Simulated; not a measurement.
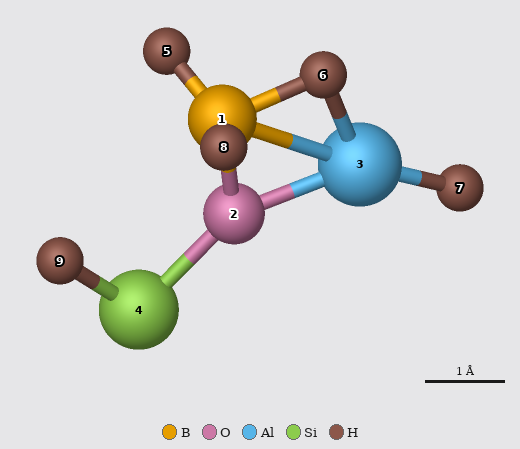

**Figure 1.** The input geometry (ball-and-stick view, seen at a tilt; atoms are numbered from 1 in the order of the input). Sticks mark near contacts. Bond lengths as drawn: Al–B 2.24 Å, Al–H 1.55 to 1.66 Å, Al–O 1.74 Å, B–H 1.19 to 1.41 Å, B–O 1.58 Å, H–Si 1.52 Å and O–Si 1.76 Å.

**Single-point calculation, with input and output: AlBSiH₅O (charge +1)**

System: AlBSiH₅O, charge +1.
Method: RKS B3LYP-D4/def2-TZVPP.

The geometry comes from this level: PBE0-D4/def2-TZVP.

### Input
```yaml
crystal:
  periodic: [false, false, false]
  atoms:
    - {symbol: B, position_ang: [-0.553235, 1.069739, -0.000621]}
    - {symbol: O, position_ang: [0.096683, -0.364480, -0.126217]}
    - {symbol: Al, position_ang: [1.568329, 0.501377, -0.437424]}
    - {symbol: Si, position_ang: [-0.711937, -1.921717, 0.052168]}
    - {symbol: H, position_ang: [-1.240444, 1.343216, -0.931764]}
    - {symbol: H, position_ang: [0.603418, 1.839006, -0.245646]}
    - {symbol: H, position_ang: [3.061404, 0.235713, -0.745541]}
    - {symbol: H, position_ang: [-0.814056, 1.356609, 1.123532]}
    - {symbol: H, position_ang: [-2.044867, -1.245657, 0.326086]}
basis:
  gaussian: {orbitals: def2-TZVPP}
total_charge: 1
hamiltonian: {xc: {name: B3LYP}, dispersion: d4}
```

Run on 2 threads of Intel Xeon, 54 GiB of memory available, shared host.

Launch command:
```bash
dft run in.yaml --threads 2 --pin off --events-out ev --progress --plain --max-ram 4352MiB
```

### The program's output
```
Functional definition: B3LYP
  name "B3LYP"
  cite "Stephens, Devlin, Chabalowski & Frisch, J. Phys. Chem. 98, 11623 (1994) doi:10.1021/j100096a001"
  cite "Becke, Phys. Rev. A 38, 3098 (1988) doi:10.1103/PhysRevA.38.3098"
  cite "Lee, Yang & Parr, Phys. Rev. B 37, 785 (1988) doi:10.1103/PhysRevB.37.785"
  cite "Vosko, Wilk & Nusair, Can. J. Phys. 58, 1200 (1980) doi:10.1139/p80-159"
  parameter a0 = 0.2
  parameter ax = 0.72
  parameter ac = 0.81
  exchange = (1 - a0 - ax)*slater_x + ax*b88_x + a0*exact_x
  correlation = (1 - ac)*vwn_rpa_c + ac*lyp_c
1199 factors; their error is unknown
mean field evaluation 1: about -17258.6301 eV, gradient 9.4e1 eV
mean field evaluation 2: about -17160.1070 eV, gradient 2.0e2 eV
mean field evaluation 4: about -17274.8639 eV, gradient 1.1e1 eV
mean field evaluation 8: about -17275.1801 eV, gradient 3.0e-1 eV
mean field -17275.18021241 eV, -634.8511632685 hartree, gradient 6.4e-5 eV, S^2 0.000000; 0 other end points of the search recorded, 0 dependent functions left out
reference -17275.18049454 eV, -634.8511736364 hartree; 22, 22 occupied and 194, 194 virtual orbitals, 1199 factors
Total energy: -17275.47315633 eV, -634.8619287590 hartree
```

### Summary

| quantity | value |
| --- | --- |
| outcome | converged |
| total energy | −17275.4732 eV |
| mean-field energy | −17275.1805 eV |
| dispersion energy | −0.2927 eV |
| SCF solution under orbital rotations | stable |
| wall time | 2 s (CPU time 3.6 s) |
| peak memory | 0.38 GiB |
